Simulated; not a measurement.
MoHS2: geometry relaxation (part 1 of 3)

- system: MoHS2 (slab, 4 atoms in the cell)
- method: DFT PBE+D3(BJ), scalar-relativistic, plane waves, PAW, PAW set soft_1, spin-polarised

The structure derives from an entry of the Crystallography Open Database. The input holds or restrains some coordinates. Forces given for the steps count only the free coordinates.

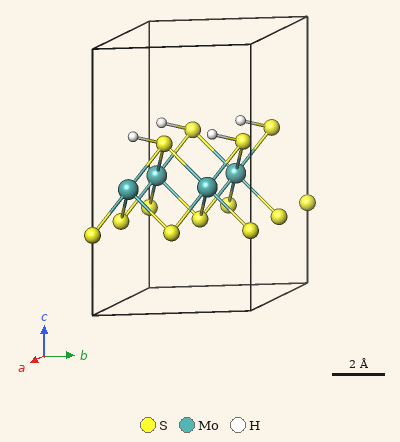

**Figure 1.** The starting structure (ball-and-stick view of the 2 × 2 repeat of the cell, with the vacuum cut short, seen slightly off an axis). An atom can appear more than once, as a periodic image.

The input
```yaml
crystal:
  lattice:
    - [3.134659253, 0.0, 0.0]
    - [-1.5673296265, 2.7146945453, 0.0]
    - [0.0, 0.0, 18.7187883246]
  atoms:
    - { symbol: S, position: [0.0, 0.0, 0.213689045] }
    - { symbol: Mo, position: [0.6666666667, 0.3333333333, 0.2996665203] }
    - { symbol: S, position: [0.3333333333, 0.6666666667, 0.3856439957] }
    - { symbol: H, position: [0.5, 1.3333333333, 0.4072074755], spin: 1.0 }
basis:
  ecutwfc: 420
kpoints:
  mp_grid: { grid: [9, 9, 1] }
hamiltonian:
  xc: pbe
  pseudopotentials: { kind: paw, paw: { folder: soft_1 } }
  dispersion: d3bj
scf:
  occupations: { method: gaussian, width: 0.1 }
output:
  forces: true
  eigenvalues: true
  populations: true
  write_density: true
  write_potential: true
  elf: true
  volumetric_format: npy
magnetization:
  spin_polarized: true
relax:
  adjacent_minimum: "off"
  f_tol: 0.025
  max_steps: 30
  constraints: [{ sites: [0, 1] }, { sites: [3], fix: xy }]
efield:
  axis: 3
  dipole_correction: true
  ramp_width: 0.04
```

Machine: 1 thread of Arm Neoverse N1, 98 GiB of memory available, shared host.

Command:
```bash
dft run input.yaml --threads 1 --pin off --max-ram 3072MiB --backend cpu --events-out ev --progress --plain --runs-dir out
```

Output
```
Engine: dft, aarch64-unknown-linux-gnu
Pseudopotentials: kind: paw
Pseudopotential: S, paw, valence charge 6, recommended cutoff 420 eV (normal), [file]
Pseudopotential: Mo, paw, valence charge 14, recommended cutoff 420 eV (normal), [file]
Pseudopotential: H, paw, valence charge 1, recommended cutoff 420 eV (normal), [file]
Functional definition: PBE
  parameter kappa = 0.804
  parameter beta = 0.06672455060314922
  exchange = pbe_x(kappa = kappa, mu = beta*pi^2/3)
  correlation = pbe_c(beta = beta)
Crystal: 4 atoms, lattice volume = 159.290 Å³
Basis set: ecut = 420 eV, 3075 PW (Γ), exchange–correlation on 48×48×256 points (8 copies of the dense FFT grid, shifted against one another)
Bands: 18, of which v1, the nominal top of the filled ones, is band 14 counted from 1 (13 counted from 0)
Symmetry: 1 space group operations
k-points: 41 of 81 (time reversal used)
Non-local potential: S, projectors of the file, l = 0: 2, l = 1: 2, l = 2: 1
Non-local potential: Mo, projectors of the file, l = 0: 3, l = 1: 2, l = 2: 2, l = 3: 1
Non-local potential: H, projectors of the file, l = 0: 2, l = 1: 1
PAW form: soft (Blöchl's): semilocal exchange-correlation on the pseudo side does not see the compensation charge
PAW one-centre angular grid: S, 110 points (default); XC on 64 Gauss nodes
PAW one-centre angular grid: Mo, 590 points (default); XC on 64 Gauss nodes
PAW one-centre angular grid: H, 110 points (default); XC on 64 Gauss nodes
Initial density: superposition of atomic densities (neutral atoms: chi_scale 0, normalization atom)
Starting moments: Σ|m| = 1 μB on 1 of 4 sites
Initial wavefunctions: pseudopotential atomic-orbital guess
Functional: x = pbe(κ = 0.804, μ = 0.2195149727645171), c = pbe(β = 0.06672455060314922)
SCF iter   1: F=—  HF=-6778.173266 eV  |F-HF|=—  |Δ(HF+E_count)|=         —  Δρ=2.81e-2 (↑2.65e-2 ↓2.81e-2)  dr2=6.14e0  dr2_m=2.48e-1  M=0.073 μB ∫|m|=0.285 μB  β_m=0.30  ethr=3.10e-3  p=0.000 e·Å  D=1.40e-6 V/Å  ΔV_dip=-0.00 eV  dr2_dipole=3.05e-1  V_vac-E_F(+/−)=5.31/5.31 eV  ⟨swp⟩=10.3  Hψ=11737  notcnv=0
efield: sawtooth ramp at fractional position 0.7904 (placed from the atoms, in the widest stretch of the axis that holds none; the zero of the levels goes with the place), width 0.0400; the density the first Hamiltonian is built on has a dipole p = 0.000 e·Å; the dipole correction subtracts the counter field D = 1.40e-6 V/Å, which shifts the + side's vacuum level by -0.00 eV against the − side's; the planar-averaged density in the ramp window peaks in size at 2.5e-6 e/Å³
preconditioner: auto → LDOS  [metal: Δε(μ)=0.033 eV  Ē_g=9.412 eV  σ=0.100 eV  W_gap=0.18  n_scr=12 (ndim 8)  ℏωp=12.8 eV  f_vac=0.621  D(μ)=0.83/eV (n_scr^D=4)]
spin=Collinear: LDOS preconditioning applied to the charge; magnetization (m = ρ↑ − ρ↓) channel mixes plain (no charge-response kernel on spin).
SCF iter   2: F=—  HF=-6777.408522 eV  |F-HF|=—  |Δ(HF+E_count)|=   7.65e-1  Δρ=1.80e-2 (↑1.51e-2 ↓1.80e-2)  dr2=1.33e0  dr2_m=1.58e-1  M=0.044 μB ∫|m|=0.223 μB  β_m=0.30  ethr=3.10e-3  p=0.048 e·Å  D=5.42e-2 V/Å  ΔV_dip=-1.01 eV  dr2_dipole=1.12e-2  V_vac-E_F(+/−)=4.59/5.61 eV  ⟨swp⟩=4.0  Hψ=3877  notcnv=0  defer=32  κ⁻¹=1.0e0(r=1)
SCF iter   3: F=—  HF=-6777.295103 eV  |F-HF|=—  |Δ(HF+E_count)|=   1.13e-1  Δρ=1.11e-2 (↑8.45e-3 ↓1.11e-2)  dr2=1.49e-1  dr2_m=9.75e-2  M=0.018 μB ∫|m|=0.177 μB  β_m=0.30  ethr=3.10e-3  p=0.068 e·Å  D=7.69e-2 V/Å  ΔV_dip=-1.44 eV  dr2_dipole=1.10e-2  V_vac-E_F(+/−)=4.10/5.54 eV  ⟨swp⟩=2.9  Hψ=2741  notcnv=0  defer=32  κ⁻¹=1.6e-2(r=2)
SCF iter   4: F=—  HF=-6777.364458 eV  |F-HF|=—  |Δ(HF+E_count)|=   6.94e-2  Δρ=7.00e-3 (↑6.33e-3 ↓7.00e-3)  dr2=3.66e-2  dr2_m=5.91e-2  M=0.011 μB ∫|m|=0.137 μB  β_m=0.30  ethr=5.53e-4  p=0.057 e·Å  D=6.50e-2 V/Å  ΔV_dip=-1.22 eV  dr2_dipole=3.69e-3  V_vac-E_F(+/−)=4.04/5.26 eV  ⟨swp⟩=3.2  Hψ=2991  notcnv=0  defer=15  κ⁻¹=1.6e-3(r=3)
SCF iter   5: F=—  HF=-6777.405932 eV  |F-HF|=—  |Δ(HF+E_count)|=   4.15e-2  Δρ=5.24e-3 (↑4.80e-3 ↓5.24e-3)  dr2=3.01e-3  dr2_m=3.54e-2  M=0.006 μB ∫|m|=0.109 μB  β_m=0.30  ethr=1.36e-4  p=0.064 e·Å  D=7.27e-2 V/Å  ΔV_dip=-1.36 eV  dr2_dipole=7.89e-6  V_vac-E_F(+/−)=3.96/5.32 eV  ⟨swp⟩=2.1  Hψ=2375  notcnv=0  defer=13  κ⁻¹=6.9e-4(r=4)
SCF iter   6: F=—  HF=-6777.432547 eV  |F-HF|=—  |Δ(HF+E_count)|=   2.66e-2  Δρ=3.86e-3 (↑3.78e-3 ↓3.86e-3)  dr2=2.00e-4  dr2_m=2.12e-2  M=0.003 μB ∫|m|=0.086 μB  β_m=0.30  ethr=1.12e-5  p=0.066 e·Å  D=7.50e-2 V/Å  ΔV_dip=-1.40 eV  dr2_dipole=5.75e-6  V_vac-E_F(+/−)=3.95/5.35 eV  ⟨swp⟩=2.6  Hψ=2695  notcnv=0  defer=13  κ⁻¹=3.5e-5(r=5)
SCF iter   7: F=—  HF=-6777.447838 eV  |F-HF|=—  |Δ(HF+E_count)|=   1.53e-2  Δρ=2.98e-3 (↑2.93e-3 ↓2.98e-3)  dr2=4.64e-5  dr2_m=1.27e-2  M=0.002 μB ∫|m|=0.069 μB  β_m=0.30  ethr=7.40e-7  p=0.065 e·Å  D=7.43e-2 V/Å  ΔV_dip=-1.39 eV  dr2_dipole=5.25e-8  V_vac-E_F(+/−)=3.95/5.34 eV  ⟨swp⟩=3.6  Hψ=3429  notcnv=0  defer=13
Mixer restart at iter 7: flushing history
spin-set hold released at iteration 7 (site moments contracting): the magnetisation degrees of freedom join the quasi-Newton model from the next iteration; the mixer history was flushed
SCF iter   8: F=—  HF=-6777.456908 eV  |F-HF|=—  |Δ(HF+E_count)|=   9.07e-3  Δρ=2.32e-3 (↑2.25e-3 ↓2.32e-3)  dr2=2.73e-5  dr2_m=7.61e-3  M=0.001 μB ∫|m|=0.055 μB  β_m=0.64  ethr=5.79e-8  p=0.065 e·Å  D=7.43e-2 V/Å  ΔV_dip=-1.39 eV  dr2_dipole=8.58e-7  V_vac-E_F(+/−)=3.95/5.34 eV  ⟨swp⟩=24.8  Hψ=21464  notcnv=0
density mixer auto → msr1: a metal under ldos (density of states about μ 0.98 of a free-electron gas's, 12 screened modes)
SCF iter   9: F=—  HF=-6777.470391 eV  |F-HF|=—  |Δ(HF+E_count)|=   1.35e-2  Δρ=2.23e-4 (↑2.23e-4 ↓1.76e-4)  dr2=7.76e-5  dr2_m=5.51e-5  M=-0.001 μB ∫|m|=0.006 μB  β_m=0.78  ethr=1.01e-7  p=0.064 e·Å  D=7.33e-2 V/Å  ΔV_dip=-1.37 eV  dr2_dipole=2.35e-5  V_vac-E_F(+/−)=3.96/5.34 eV  ⟨swp⟩=5.7  Hψ=4993  notcnv=0
SCF iter  10: F=—  HF=-6777.470468 eV  |F-HF|=—  |Δ(HF+E_count)|=   7.66e-5  Δρ=9.13e-5 (↑8.82e-5 ↓9.13e-5)  dr2=9.02e-5  dr2_m=8.85e-6  M=-0.001 μB ∫|m|=0.002 μB  β_m=0.77  ethr=1.01e-7  p=0.066 e·Å  D=7.47e-2 V/Å  ΔV_dip=-1.40 eV  dr2_dipole=2.67e-5  V_vac-E_F(+/−)=3.95/5.35 eV  ⟨swp⟩=3.5  Hψ=3334  notcnv=0
SCF iter  11: F=—  HF=-6777.470471 eV  |F-HF|=—  |Δ(HF+E_count)|=   3.27e-6  Δρ=3.44e-5 (↑2.66e-5 ↓3.44e-5)  dr2=4.34e-6  dr2_m=1.01e-6  M=-0.000 μB ∫|m|=0.001 μB  β_m=0.76  ethr=5.79e-8  p=0.065 e·Å  D=7.39e-2 V/Å  ΔV_dip=-1.38 eV  dr2_dipole=1.58e-7  V_vac-E_F(+/−)=3.96/5.34 eV  ⟨swp⟩=15.8  Hψ=15823  notcnv=0
SCF iter  12: F=—  HF=-6777.470473 eV  |F-HF|=—  |Δ(HF+E_count)|=   1.22e-6  Δρ=1.18e-5 (↑1.09e-5 ↓1.18e-5)  dr2=1.93e-6  dr2_m=9.25e-8  M=-0.000 μB ∫|m|=0.000 μB  β_m=0.65  ethr=1.61e-8  p=0.065 e·Å  D=7.39e-2 V/Å  ΔV_dip=-1.38 eV  dr2_dipole=2.90e-8  V_vac-E_F(+/−)=3.96/5.34 eV  ⟨swp⟩=15.3  Hψ=14338  notcnv=0
SCF iter  13: F=—  HF=-6777.470472 eV  |F-HF|=—  |Δ(HF+E_count)|=   1.10e-7  Δρ=3.53e-6 (↑3.32e-6 ↓3.53e-6)  dr2=1.61e-8  dr2_m=1.52e-8  M=-0.000 μB ∫|m|=0.000 μB  β_m=0.65  ethr=7.16e-9  p=0.065 e·Å  D=7.40e-2 V/Å  ΔV_dip=-1.38 eV  dr2_dipole=6.64e-12  V_vac-E_F(+/−)=3.96/5.34 eV  ⟨swp⟩=13.4  Hψ=13246  notcnv=0
SCF iter  14: F=-6777.470472 eV  HF=-6777.470472 eV  |F-HF|=3.66e-9  |Δ(HF+E_count)|=   2.36e-8  Δρ=1.44e-6 (↑1.44e-6 ↓1.38e-6)  dr2=9.93e-10  dr2_m=2.77e-9  M=-0.000 μB ∫|m|=0.000 μB  ethr=5.97e-11  p=0.065 e·Å  D=7.40e-2 V/Å  ΔV_dip=-1.38 eV  dr2_dipole=4.79e-11  V_vac-E_F(+/−)=3.96/5.34 eV  ⟨swp⟩=10.5  Hψ=10752  notcnv=0
WARN: the starting moments were not kept: the SCF closed with an absolute magnetisation of 6.9e-5 μB, where they sum to 1 μB in size (1 site). That is at most 0.1 of that sum. Measured as dr2_m measures the in/out step, that magnetisation stands 5.5e-10 eV from none, at or under the dr2_threshold of 1.6e-5 eV: it is no larger than a step whose dr2_m would equal this threshold. The system may hold no moment; this SCF shows only that its start led to no more than that. To try another start: raise the starting moments (crystal.atoms[].spin, magnetization.per_species, magnetization.initial_magnetization, or on a non-collinear deck that types none of these the spinor_matrix: blocks that start its atoms; where the total moment is fixed, keep their sum and leave initial_magnetization as it is; typed ones take the place of any that the run laid by itself, positive ones on a crystal's lanthanoids without a Hubbard term where scf.initial_density.shell_occupations: [] is typed) or, if the notice of its spin-set hold's release reads "site moments contracting" or "site moments show no strong build", lengthen the hold (scf.mixing.spin_hold: { on: { confirm: 4 } }). Each may lead to a state that holds a moment. A second SCF, from the converged charge density, with the starting moments and any scf.initial_density.shell_occupations laid on it anew, would have followed, and was not run: the deck does not ask for one (magnetization.retry_lost_moments is false, the default). To let it run, set magnetization.retry_lost_moments: true and run the deck again, where that key's refused combinations let it; where memory then withholds it, that run's warning says so.
SCF 1 converged in 14 iterations: F = -6777.470472 eV  dr2 = 9.93e-10
  greatest PAW one-centre occupation: 0.999 electrons in one spin orbital (limit 2), on the Mo atom at site 1 (counted from 0), in its partial waves of l = 0
relax step   1: F+E_penalty+E_count = -6777.47047247 eV  Δ(F+E_penalty+E_count) = +0.000e0 eV  max|allowed force component| = 1.925e0 eV/Å  Δτ_max = 0.0000 Å  (14 SCF iters, dr2 threshold 1.56e-5 eV, accepted)
Initial density: handed on by an earlier stage of this run
Starting moments: Σ|m| = 1 μB on 1 of 4 sites; this step starts from the density that it was given
Initial wavefunctions: those handed on with the density
iter 1 solved again at ethr=2.83e-4 eV; its pass at ethr=3.10e-3 eV (dr2=7.64e-2 eV) is discarded
```

The PBE+D3(BJ) relaxation behind this (4 atoms in its input) took 6.5 min on one thread of Arm Neoverse N1. The machine was shared, so the time is rough. The program was a development build.
